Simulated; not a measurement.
InB$_{2}$NH$_{5}$Cl (charge +1): single-point calculation

System: InB$_{2}$NH$_{5}$Cl, charge +1, multiplicity 2.
Method: UKS BLYP/STO-3G.

Some settings of this run were made unusual or wrong on purpose. The geometry was changed on purpose from one at this level: PBE0-D4/def2-TZVP.

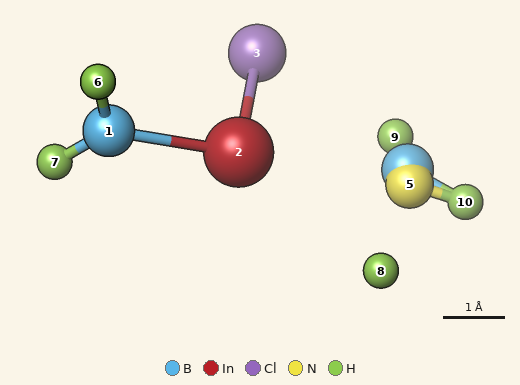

**Figure 1.** The structure as given in the input (ball-and-stick view, seen at a tilt; atoms are numbered from 1 in the order of the input). Sticks mark near contacts.

**The input**
```yaml
crystal:
  periodic: [false, false, false]
  atoms:
    - {symbol: B, position_ang: [-0.624512, 2.008162, 2.109533]}
    - {symbol: In, position_ang: [-0.172234, 0.434592, 0.520016]}
    - {symbol: Cl, position_ang: [2.220951, 0.479368, 0.350198]}
    - {symbol: B, position_ang: [0.756008, -1.525853, -1.643147]}
    - {symbol: N, position_ang: [0.456008, -1.575853, -1.693147]}
    - {symbol: H, position_ang: [-0.643338, 1.650165, 3.265908]}
    - {symbol: H, position_ang: [-0.753358, 3.125383, 1.831188]}
    - {symbol: H, position_ang: [-1.718308, -1.468837, -1.395129]}
    - {symbol: H, position_ang: [1.400667, -1.307739, -1.454458]}
    - {symbol: H, position_ang: [0.494991, -2.254058, -2.415146]}
basis:
  gaussian: {orbitals: STO-3G, point_charges: [{charge: 1.00, position_ang: [6.499, 0.903, -0.126]}]}
total_charge: 1
magnetization: {spin_polarized: true, initial_magnetization: 1}
hamiltonian: {xc: {name: BLYP}}
```

Run as:
```bash
dft run in.yaml --threads 4 --pin off --events-out ev --progress --plain --max-ram 10444MiB
```

**Log**
```
Functional definition: BLYP
  name "BLYP"
  cite "Becke, Phys. Rev. A 38, 3098 (1988) doi:10.1103/PhysRevA.38.3098"
  cite "Lee, Yang & Parr, Phys. Rev. B 37, 785 (1988) doi:10.1103/PhysRevB.37.785"
  parameter beta = 0.0042
  parameter a = 0.04918
  parameter b = 0.132
  parameter c = 0.2533
  parameter d = 0.349
  exchange = b88_x(beta = beta)
  correlation = lyp_c(a = a, b = b, c = c, d = d)
723 factors; integrals over basis functions are off by at most 8.5e-5 eV
mean field evaluation 1: about -169444.2294 eV, gradient 8.3e1 eV
mean field evaluation 2: about -169380.3249 eV, gradient 6.6e1 eV
mean field evaluation 4: about -169431.8897 eV, gradient 4.5e1 eV
mean field evaluation 8: about -169485.7654 eV, gradient 9.1e0 eV
mean field evaluation 16: about -169487.4438 eV, gradient 1.9e-5 eV
mean field evaluation 32: about -169485.8178 eV, gradient 9.2e0 eV
mean field -169487.48584935 eV, -6228.5502222195 hartree, gradient 6.4e-6 eV, S^2 1.423348; 4 other end points of the search recorded, 0 dependent functions left out
reference -169487.48614648 eV, -6228.5502331388 hartree; 44, 43 occupied and 12, 13 virtual orbitals, 723 factors
Total energy: -169487.48614648 eV, -6228.5502331388 hartree
```

**Outcome**

| quantity | value |
| --- | --- |
| outcome | converged |
| total energy | −169487.4861 eV |
| ⟨S²⟩ | 1.423 |
| SCF solution under orbital rotations | stable |
| hardware | 4 threads of Arm Neoverse V2, 23 GiB of memory available, shared host |
| wall time | 3 s (CPU time 11 s) |
| peak memory | 0.13 GiB |

**What went wrong**

This input holds a deliberate fault: two atoms are placed far too close. The run converged all the same; its numbers are those of the faulty input and shouldn't be used. ⟨S²⟩ is 1.42 against 0.75 for a pure state: the solution is spin-contaminated.
